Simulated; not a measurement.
# SiNF (triplet): PBE, BLYP, r2SCAN, B97M-V, PBE0, B3LYP over vertical spin and charge gaps, def2-QZVPP

Aim: run SiNF (triplet) with these functionals over vertical spin and charge gaps, and hold them against the top wave-function level at the same points.

The runs use an electronic-structure code, Gaussian basis; def2-QZVPP, all electrons in the functionals.

Plan: PBE, BLYP, r2SCAN, B97M-V, PBE0, B3LYP, at charge 0, triplet; charge 0, singlet; charge 0, quintet; charge 1, doublet; charge 1, quartet.

2 further runs of the same task are left out: 2 set aside as unsound or not needed.

### Step 1. What is computed

The geometry is a PBE0/def2-TZVP stationary point (not a proven minimum).

3 atoms, charge 0, spin multiplicity 3.

Atoms are counted from 1 here; the program's logs count them from 0.

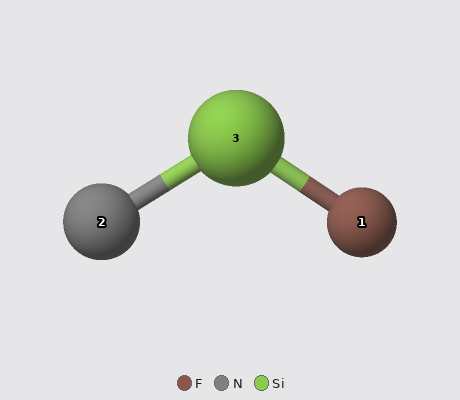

The structure; fluorine brown, nitrogen grey, silicon green; atoms are numbered from 1 in the order of the file.

Geometry (Å):

```xyz
3
FNSi
F     0.00000    0.36338    1.25096
N     0.00000    0.45859   -1.48842
Si    0.00000   -0.47452   -0.10391
```

No dispersion term is added; B97M-V holds VV10 nonlocal correlation. B3LYP takes the VWN-RPA correlation.

The geometry shown and the zero of energy belong to the point charge 0, triplet. The yardstick, UCCSD(T), and other wave-function levels (R restricted, U unrestricted, valence and pair active spaces) come from earlier runs.

### Step 2. PBE, charge 0, triplet

Input file in.yaml:

```yaml
crystal:
  periodic: [false, false, false]
  atoms:
    - {symbol: F, position_ang: [0.000000, 0.363379, 1.250957]}
    - {symbol: N, position_ang: [0.000000, 0.458595, -1.488424]}
    - {symbol: Si, position_ang: [0.000000, -0.474516, -0.103907]}
basis:
  gaussian: {orbitals: "def2-QZVPP.json"}
magnetization: {spin_polarized: true, initial_magnetization: 2}
hamiltonian: {xc: {name: PBE}}
output: {orbitals: {seedname: orbitals}}
```

On the command line:

```sh
dft run in.yaml --threads 1 --pin off --events-out ev --progress --plain --max-ram 2393MiB
```

The log of the run (excerpt; [...] marks lines left out):

```text
Functional definition: PBE
  name "PBE"
  cite "Perdew, Burke & Ernzerhof, Phys. Rev. Lett. 77, 3865 (1996) doi:10.1103/PhysRevLett.77.3865"
  parent pbe
[...]
711 factors; their error is unknown
[...]
mean field -12076.35698154 eV, -443.7979334229 hartree, gradient 7.4e-6 eV, S^2 2.008951; 5 other end points of the search recorded, 0 dependent functions left out
reference -12076.35701646 eV, -443.7979347062 hartree; 16, 14 occupied and 168, 170 virtual orbitals, 711 factors
Total energy: -12076.35701646 eV, -443.7979347062 hartree
```

It took 16 s on 1 thread of Arm Neoverse V2, shared host; peak memory 0.3 GiB.

From the report: ⟨S²⟩ of the determinant 2.009 (pure triplet: 2.00).

### Step 3. PBE, charge 0, singlet

in.yaml: that of step 2 with these lines changed.

```diff
@@ -8,3 +8,3 @@
   gaussian: {orbitals: "def2-QZVPP.json"}
-magnetization: {spin_polarized: true, initial_magnetization: 2}
+magnetization: {spin_polarized: true, initial_magnetization: 0}
 hamiltonian: {xc: {name: PBE}}
```

Launched as before.

The log of the run (excerpt; [...] marks lines left out):

```text
Functional definition: PBE
  name "PBE"
  cite "Perdew, Burke & Ernzerhof, Phys. Rev. Lett. 77, 3865 (1996) doi:10.1103/PhysRevLett.77.3865"
  parent pbe
[...]
711 factors; their error is unknown
[...]
mean field -12076.38795804 eV, -443.7990717882 hartree, gradient 2.9e-5 eV, S^2 0.814984; 13 other end points of the search recorded, 0 dependent functions left out
reference -12076.38799329 eV, -443.7990730835 hartree; 15, 15 occupied and 169, 169 virtual orbitals, 711 factors
Total energy: -12076.38799329 eV, -443.7990730835 hartree
```

It took 37 s on 1 thread of Arm Neoverse V2, shared host; peak memory 0.38 GiB.

From the report: ⟨S²⟩ of the determinant 0.815 (pure singlet: 0.00). The determinant is far from a pure spin state, so its energy mixes those of several spin states (harmless only where they are near-degenerate, as at dissociation).

From charge 0, triplet: -0.031 eV.

### Step 4. PBE, charge 0, quintet

in.yaml: that of step 3 with these lines changed.

```diff
@@ -8,3 +8,3 @@
   gaussian: {orbitals: "def2-QZVPP.json"}
-magnetization: {spin_polarized: true, initial_magnetization: 0}
+magnetization: {spin_polarized: true, initial_magnetization: 4}
 hamiltonian: {xc: {name: PBE}}
```

Same command.

The log of the run (excerpt; [...] marks lines left out):

```text
Functional definition: PBE
  name "PBE"
  cite "Perdew, Burke & Ernzerhof, Phys. Rev. Lett. 77, 3865 (1996) doi:10.1103/PhysRevLett.77.3865"
  parent pbe
[...]
711 factors; their error is unknown
[...]
mean field -12073.02360940 eV, -443.6754342560 hartree, gradient 2.6e-5 eV, S^2 6.004748; 0 other end points of the search recorded, 0 dependent functions left out
reference -12073.02365145 eV, -443.6754358014 hartree; 17, 13 occupied and 167, 171 virtual orbitals, 711 factors
Total energy: -12073.02365145 eV, -443.6754358014 hartree
```

It took 4.2 s on 1 thread of Arm Neoverse V2, shared host.

From the report: ⟨S²⟩ of the determinant 6.005 (pure quintet: 6.00).

From charge 0, triplet: +3.333 eV.

### Step 5. PBE, charge 1, doublet

in.yaml: that of step 4 with these lines changed.

```diff
@@ -8,3 +8,4 @@
   gaussian: {orbitals: "def2-QZVPP.json"}
-magnetization: {spin_polarized: true, initial_magnetization: 4}
+total_charge: 1
+magnetization: {spin_polarized: true, initial_magnetization: 1}
 hamiltonian: {xc: {name: PBE}}
```

Launched as before.

The log of the run (excerpt; [...] marks lines left out):

```text
Functional definition: PBE
  name "PBE"
  cite "Perdew, Burke & Ernzerhof, Phys. Rev. Lett. 77, 3865 (1996) doi:10.1103/PhysRevLett.77.3865"
  parent pbe
[...]
711 factors; their error is unknown
[...]
mean field -12066.03689078 eV, -443.4186770825 hartree, gradient 7.6e-6 eV, S^2 1.417294; 19 other end points of the search recorded, 0 dependent functions left out
reference -12066.03692382 eV, -443.4186782968 hartree; 15, 14 occupied and 169, 170 virtual orbitals, 711 factors
Total energy: -12066.03692382 eV, -443.4186782968 hartree
```

Run time: 71 s. Hardware: 1 thread of Arm Neoverse V2, shared host; peak memory 0.4 GiB.

From the report: ⟨S²⟩ of the determinant 1.417 (pure doublet: 0.75). The determinant is far from a pure spin state, so its energy mixes those of several spin states (harmless only where they are near-degenerate, as at dissociation).

From charge 0, triplet: +10.320 eV.

### Step 6. PBE, charge 1, quartet

in.yaml: that of step 5 with these lines changed.

```diff
@@ -9,3 +9,3 @@
 total_charge: 1
-magnetization: {spin_polarized: true, initial_magnetization: 1}
+magnetization: {spin_polarized: true, initial_magnetization: 3}
 hamiltonian: {xc: {name: PBE}}
```

Same command.

The log of the run (excerpt; [...] marks lines left out):

```text
Functional definition: PBE
  name "PBE"
  cite "Perdew, Burke & Ernzerhof, Phys. Rev. Lett. 77, 3865 (1996) doi:10.1103/PhysRevLett.77.3865"
  parent pbe
[...]
711 factors; their error is unknown
[...]
mean field -12065.98112113 eV, -443.4166275859 hartree, gradient 2.2e-5 eV, S^2 3.754410; 0 other end points of the search recorded, 0 dependent functions left out
reference -12065.98115438 eV, -443.4166288076 hartree; 16, 13 occupied and 168, 171 virtual orbitals, 711 factors
Total energy: -12065.98115438 eV, -443.4166288076 hartree
```

Wall time 4.5 s (1 thread of Arm Neoverse V2, shared host).

From the report: ⟨S²⟩ of the determinant 3.754 (pure quartet: 3.75).

From charge 0, triplet: +10.376 eV.

### Step 7. BLYP, charge 0, triplet

in.yaml: that of step 6 with these lines changed.

```diff
@@ -8,5 +8,3 @@
   gaussian: {orbitals: "def2-QZVPP.json"}
-total_charge: 1
-magnetization: {spin_polarized: true, initial_magnetization: 3}
-hamiltonian: {xc: {name: PBE}}
-output: {orbitals: {seedname: orbitals}}
+magnetization: {spin_polarized: true, initial_magnetization: 2}
+hamiltonian: {xc: {name: BLYP}}
```

Same command.

The log of the run (excerpt; [...] marks lines left out):

```text
Functional definition: BLYP
  name "BLYP"
  cite "Becke, Phys. Rev. A 38, 3098 (1988) doi:10.1103/PhysRevA.38.3098"
  cite "Lee, Yang & Parr, Phys. Rev. B 37, 785 (1988) doi:10.1103/PhysRevB.37.785"
[...]
711 factors; their error is unknown
[...]
mean field -12084.49358648 eV, -444.0969481392 hartree, gradient 7.3e-6 eV, S^2 2.008850; 5 other end points of the search recorded, 0 dependent functions left out
reference -12084.49385345 eV, -444.0969579502 hartree; 16, 14 occupied and 168, 170 virtual orbitals, 711 factors
Total energy: -12084.49385345 eV, -444.0969579502 hartree
```

Run time: 15 s. Hardware: 1 thread of Arm Neoverse V2, shared host; peak memory 0.31 GiB.

From the report: ⟨S²⟩ of the determinant 2.009 (pure triplet: 2.00).

### Step 8. BLYP, charge 0, singlet

in.yaml: that of step 7 with these lines changed.

```diff
@@ -8,3 +8,3 @@
   gaussian: {orbitals: "def2-QZVPP.json"}
-magnetization: {spin_polarized: true, initial_magnetization: 2}
+magnetization: {spin_polarized: true, initial_magnetization: 0}
 hamiltonian: {xc: {name: BLYP}}
```

Same command.

The log of the run (excerpt; [...] marks lines left out):

```text
Functional definition: BLYP
  name "BLYP"
  cite "Becke, Phys. Rev. A 38, 3098 (1988) doi:10.1103/PhysRevA.38.3098"
  cite "Lee, Yang & Parr, Phys. Rev. B 37, 785 (1988) doi:10.1103/PhysRevB.37.785"
[...]
711 factors; their error is unknown
[...]
mean field -12084.53474570 eV, -444.0984607127 hartree, gradient 2.2e-5 eV, S^2 0.781247; 13 other end points of the search recorded, 0 dependent functions left out
reference -12084.53501187 eV, -444.0984704942 hartree; 15, 15 occupied and 169, 169 virtual orbitals, 711 factors
Total energy: -12084.53501187 eV, -444.0984704942 hartree
```

Run time: 39 s. Hardware: 1 thread of Arm Neoverse V2, shared host; peak memory 0.39 GiB.

From the report: ⟨S²⟩ of the determinant 0.781 (pure singlet: 0.00). The determinant is far from a pure spin state, so its energy mixes those of several spin states (harmless only where they are near-degenerate, as at dissociation).

From charge 0, triplet: -0.041 eV.

### Step 9. BLYP, charge 0, quintet

in.yaml: that of step 8 with these lines changed.

```diff
@@ -8,3 +8,3 @@
   gaussian: {orbitals: "def2-QZVPP.json"}
-magnetization: {spin_polarized: true, initial_magnetization: 0}
+magnetization: {spin_polarized: true, initial_magnetization: 4}
 hamiltonian: {xc: {name: BLYP}}
```

Same command.

The log of the run (excerpt; [...] marks lines left out):

```text
Functional definition: BLYP
  name "BLYP"
  cite "Becke, Phys. Rev. A 38, 3098 (1988) doi:10.1103/PhysRevA.38.3098"
  cite "Lee, Yang & Parr, Phys. Rev. B 37, 785 (1988) doi:10.1103/PhysRevB.37.785"
[...]
711 factors; their error is unknown
[...]
mean field -12080.97174309 eV, -443.9675227817 hartree, gradient 3.6e-5 eV, S^2 6.004819; 0 other end points of the search recorded, 0 dependent functions left out
reference -12080.97202482 eV, -443.9675331351 hartree; 17, 13 occupied and 167, 171 virtual orbitals, 711 factors
Total energy: -12080.97202482 eV, -443.9675331351 hartree
```

Run time: 4 s. Hardware: 1 thread of Arm Neoverse V2, shared host.

From the report: ⟨S²⟩ of the determinant 6.005 (pure quintet: 6.00).

From charge 0, triplet: +3.522 eV.

### Step 10. BLYP, charge 1, doublet

in.yaml: that of step 9 with these lines changed.

```diff
@@ -8,3 +8,4 @@
   gaussian: {orbitals: "def2-QZVPP.json"}
-magnetization: {spin_polarized: true, initial_magnetization: 4}
+total_charge: 1
+magnetization: {spin_polarized: true, initial_magnetization: 1}
 hamiltonian: {xc: {name: BLYP}}
```

Launched as before.

The log of the run (excerpt; [...] marks lines left out):

```text
Functional definition: BLYP
  name "BLYP"
  cite "Becke, Phys. Rev. A 38, 3098 (1988) doi:10.1103/PhysRevA.38.3098"
  cite "Lee, Yang & Parr, Phys. Rev. B 37, 785 (1988) doi:10.1103/PhysRevB.37.785"
[...]
711 factors; their error is unknown
[...]
mean field -12074.28224926 eV, -443.7216884180 hartree, gradient 9.2e-6 eV, S^2 1.323952; 19 other end points of the search recorded, 0 dependent functions left out
reference -12074.28250586 eV, -443.7216978478 hartree; 15, 14 occupied and 169, 170 virtual orbitals, 711 factors
Total energy: -12074.28250586 eV, -443.7216978478 hartree
```

Run time: 71 s. Hardware: 1 thread of Arm Neoverse V2, shared host; peak memory 0.4 GiB.

From the report: ⟨S²⟩ of the determinant 1.324 (pure doublet: 0.75). The determinant is far from a pure spin state, so its energy mixes those of several spin states (harmless only where they are near-degenerate, as at dissociation).

From charge 0, triplet: +10.211 eV.

### Step 11. BLYP, charge 1, quartet

in.yaml: that of step 10 with these lines changed.

```diff
@@ -9,3 +9,3 @@
 total_charge: 1
-magnetization: {spin_polarized: true, initial_magnetization: 1}
+magnetization: {spin_polarized: true, initial_magnetization: 3}
 hamiltonian: {xc: {name: BLYP}}
```

The command is unchanged.

The log of the run (excerpt; [...] marks lines left out):

```text
Functional definition: BLYP
  name "BLYP"
  cite "Becke, Phys. Rev. A 38, 3098 (1988) doi:10.1103/PhysRevA.38.3098"
  cite "Lee, Yang & Parr, Phys. Rev. B 37, 785 (1988) doi:10.1103/PhysRevB.37.785"
[...]
711 factors; their error is unknown
[...]
mean field -12074.18714006 eV, -443.7181932191 hartree, gradient 2.6e-5 eV, S^2 3.754424; 0 other end points of the search recorded, 0 dependent functions left out
reference -12074.18738949 eV, -443.7182023854 hartree; 16, 13 occupied and 168, 171 virtual orbitals, 711 factors
Total energy: -12074.18738949 eV, -443.7182023854 hartree
```

It took 4.7 s on 1 thread of Arm Neoverse V2, shared host.

From the report: ⟨S²⟩ of the determinant 3.754 (pure quartet: 3.75).

From charge 0, triplet: +10.306 eV.

### Step 12. r2SCAN, charge 0, triplet

in.yaml: that of step 11 with these lines changed.

```diff
@@ -8,4 +8,3 @@
   gaussian: {orbitals: "def2-QZVPP.json"}
-total_charge: 1
-magnetization: {spin_polarized: true, initial_magnetization: 3}
-hamiltonian: {xc: {name: BLYP}}
+magnetization: {spin_polarized: true, initial_magnetization: 2}
+hamiltonian: {xc: {name: r2SCAN}}
```

Launched as before.

The log of the run (excerpt; [...] marks lines left out):

```text
Functional definition: r2SCAN
  name "r2SCAN"
  cite "Furness, Kaplan, Ning, Perdew & Sun, J. Phys. Chem. Lett. 11, 8208 (2020) doi:10.1021/acs.jpclett.0c02405"
  cite "Furness, Kaplan, Ning, Perdew & Sun, J. Phys. Chem. Lett. 11, 9248 (2020) doi:10.1021/acs.jpclett.0c03077"
  parent r2scan
[...]
711 factors; their error is unknown
[...]
mean field -12081.92696589 eV, -444.0026265721 hartree, gradient 1.0e-5 eV, S^2 2.020939; 5 other end points of the search recorded, 0 dependent functions left out
reference -12081.92697914 eV, -444.0026270593 hartree; 16, 14 occupied and 168, 170 virtual orbitals, 711 factors
Total energy: -12081.92697914 eV, -444.0026270593 hartree
```

Run time: 38 s. Hardware: 1 thread of Arm Neoverse V2, shared host; peak memory 0.39 GiB.

From the report: ⟨S²⟩ of the determinant 2.021 (pure triplet: 2.00).

### Step 13. r2SCAN, charge 0, singlet

in.yaml: that of step 12 with these lines changed.

```diff
@@ -8,3 +8,3 @@
   gaussian: {orbitals: "def2-QZVPP.json"}
-magnetization: {spin_polarized: true, initial_magnetization: 2}
+magnetization: {spin_polarized: true, initial_magnetization: 0}
 hamiltonian: {xc: {name: r2SCAN}}
```

Launched as before.

The log of the run (excerpt; [...] marks lines left out):

```text
Functional definition: r2SCAN
  name "r2SCAN"
  cite "Furness, Kaplan, Ning, Perdew & Sun, J. Phys. Chem. Lett. 11, 8208 (2020) doi:10.1021/acs.jpclett.0c02405"
  cite "Furness, Kaplan, Ning, Perdew & Sun, J. Phys. Chem. Lett. 11, 9248 (2020) doi:10.1021/acs.jpclett.0c03077"
  parent r2scan
[...]
711 factors; their error is unknown
[...]
mean field -12081.93168285 eV, -444.0027999173 hartree, gradient 1.6e-5 eV, S^2 0.900712; 7 other end points of the search recorded, 0 dependent functions left out
reference -12081.93169638 eV, -444.0028004145 hartree; 15, 15 occupied and 169, 169 virtual orbitals, 711 factors
Total energy: -12081.93169638 eV, -444.0028004145 hartree
```

It took 51 s on 1 thread of Arm Neoverse V2, shared host; peak memory 0.4 GiB.

From the report: ⟨S²⟩ of the determinant 0.901 (pure singlet: 0.00). The determinant is far from a pure spin state, so its energy mixes those of several spin states (harmless only where they are near-degenerate, as at dissociation).

From charge 0, triplet: -0.005 eV.

### Step 14. r2SCAN, charge 0, quintet

in.yaml: that of step 13 with these lines changed.

```diff
@@ -8,3 +8,3 @@
   gaussian: {orbitals: "def2-QZVPP.json"}
-magnetization: {spin_polarized: true, initial_magnetization: 0}
+magnetization: {spin_polarized: true, initial_magnetization: 4}
 hamiltonian: {xc: {name: r2SCAN}}
```

The command is unchanged.

The log of the run (excerpt; [...] marks lines left out):

```text
Functional definition: r2SCAN
  name "r2SCAN"
  cite "Furness, Kaplan, Ning, Perdew & Sun, J. Phys. Chem. Lett. 11, 8208 (2020) doi:10.1021/acs.jpclett.0c02405"
  cite "Furness, Kaplan, Ning, Perdew & Sun, J. Phys. Chem. Lett. 11, 9248 (2020) doi:10.1021/acs.jpclett.0c03077"
  parent r2scan
[...]
711 factors; their error is unknown
[...]
mean field -12078.89694640 eV, -443.8912754099 hartree, gradient 7.5e-5 eV, S^2 6.009365; 0 other end points of the search recorded, 0 dependent functions left out
reference -12078.89696249 eV, -443.8912760009 hartree; 17, 13 occupied and 167, 171 virtual orbitals, 711 factors
Total energy: -12078.89696249 eV, -443.8912760009 hartree
```

Wall time 10 s (1 thread of Arm Neoverse V2, shared host).

From the report: ⟨S²⟩ of the determinant 6.009 (pure quintet: 6.00).

From charge 0, triplet: +3.030 eV.

### Step 15. r2SCAN, charge 1, doublet

in.yaml: that of step 14 with these lines changed.

```diff
@@ -8,3 +8,4 @@
   gaussian: {orbitals: "def2-QZVPP.json"}
-magnetization: {spin_polarized: true, initial_magnetization: 4}
+total_charge: 1
+magnetization: {spin_polarized: true, initial_magnetization: 1}
 hamiltonian: {xc: {name: r2SCAN}}
```

Same command.

The log of the run (excerpt; [...] marks lines left out):

```text
Functional definition: r2SCAN
  name "r2SCAN"
  cite "Furness, Kaplan, Ning, Perdew & Sun, J. Phys. Chem. Lett. 11, 8208 (2020) doi:10.1021/acs.jpclett.0c02405"
  cite "Furness, Kaplan, Ning, Perdew & Sun, J. Phys. Chem. Lett. 11, 9248 (2020) doi:10.1021/acs.jpclett.0c03077"
  parent r2scan
[...]
711 factors; their error is unknown
[...]
mean field -12071.64556499 eV, -443.6247920581 hartree, gradient 4.4e-6 eV, S^2 1.578788; 13 other end points of the search recorded, 0 dependent functions left out
reference -12071.64557594 eV, -443.6247924605 hartree; 15, 14 occupied and 169, 170 virtual orbitals, 711 factors
Total energy: -12071.64557594 eV, -443.6247924605 hartree
```

Wall time 2.1 min (1 thread of Arm Neoverse V2, shared host); peak memory 0.42 GiB.

From the report: ⟨S²⟩ of the determinant 1.579 (pure doublet: 0.75). The determinant is far from a pure spin state, so its energy mixes those of several spin states (harmless only where they are near-degenerate, as at dissociation).

From charge 0, triplet: +10.281 eV.

### Step 16. r2SCAN, charge 1, quartet

in.yaml: that of step 15 with these lines changed.

```diff
@@ -9,3 +9,3 @@
 total_charge: 1
-magnetization: {spin_polarized: true, initial_magnetization: 1}
+magnetization: {spin_polarized: true, initial_magnetization: 3}
 hamiltonian: {xc: {name: r2SCAN}}
```

Same command.

The log of the run (excerpt; [...] marks lines left out):

```text
Functional definition: r2SCAN
  name "r2SCAN"
  cite "Furness, Kaplan, Ning, Perdew & Sun, J. Phys. Chem. Lett. 11, 8208 (2020) doi:10.1021/acs.jpclett.0c02405"
  cite "Furness, Kaplan, Ning, Perdew & Sun, J. Phys. Chem. Lett. 11, 9248 (2020) doi:10.1021/acs.jpclett.0c03077"
  parent r2scan
[...]
711 factors; their error is unknown
[...]
mean field -12071.65594654 eV, -443.6251735730 hartree, gradient 2.8e-5 eV, S^2 3.759479; 1 other end points of the search recorded, 0 dependent functions left out
reference -12071.65595773 eV, -443.6251739843 hartree; 16, 13 occupied and 168, 171 virtual orbitals, 711 factors
Total energy: -12071.65595773 eV, -443.6251739843 hartree
```

Wall time 12 s (1 thread of Arm Neoverse V2, shared host).

From the report: ⟨S²⟩ of the determinant 3.759 (pure quartet: 3.75).

From charge 0, triplet: +10.271 eV.

### Step 17. B97M-V, charge 0, triplet

in.yaml: that of step 16 with these lines changed.

```diff
@@ -8,4 +8,3 @@
   gaussian: {orbitals: "def2-QZVPP.json"}
-total_charge: 1
-magnetization: {spin_polarized: true, initial_magnetization: 3}
-hamiltonian: {xc: {name: r2SCAN}}
+magnetization: {spin_polarized: true, initial_magnetization: 2}
+hamiltonian: {xc: {name: B97M-V}}
```

Same command.

The log of the run (excerpt; [...] marks lines left out):

```text
Functional definition: B97M-V
  name "B97M-V"
  cite "Mardirossian & Head-Gordon, J. Chem. Phys. 142, 074111 (2015) doi:10.1063/1.4907719"
  cite "Becke, J. Chem. Phys. 107, 8554 (1997) doi:10.1063/1.475007"
  cite "Vydrov & Van Voorhis, J. Chem. Phys. 133, 244103 (2010) doi:10.1063/1.3521275"
  # Of w^i u^j: cxij and so on, Table III.
[...]
  gx(w, u) = cx00 + cx01*u + cx02*u^2 + (cx10 + cx11*u)*w
[...]
  gos(w, u) = cos00 + cos01*u + cos03*u^3 + cos10*w + cos32*w^3*u^2
[...]
      + integral(e_c_pw_mod_opposite_spin*gos(b97_w_opposite, b97_u_opposite)) + vv10(b, c)
711 factors; their error is unknown
[...]
mean field -12081.11615844 eV, -443.9728299480 hartree, gradient 9.9e-6 eV, S^2 2.019576; 5 other end points of the search recorded, 0 dependent functions left out
reference -12081.11620886 eV, -443.9728318008 hartree; 16, 14 occupied and 168, 170 virtual orbitals, 711 factors
Total energy: -12081.11620886 eV, -443.9728318008 hartree
```

It took 63 s on 1 thread of Arm Neoverse V2, shared host; peak memory 0.46 GiB.

From the report: ⟨S²⟩ of the determinant 2.020 (pure triplet: 2.00).

[end of part 1 of 2]
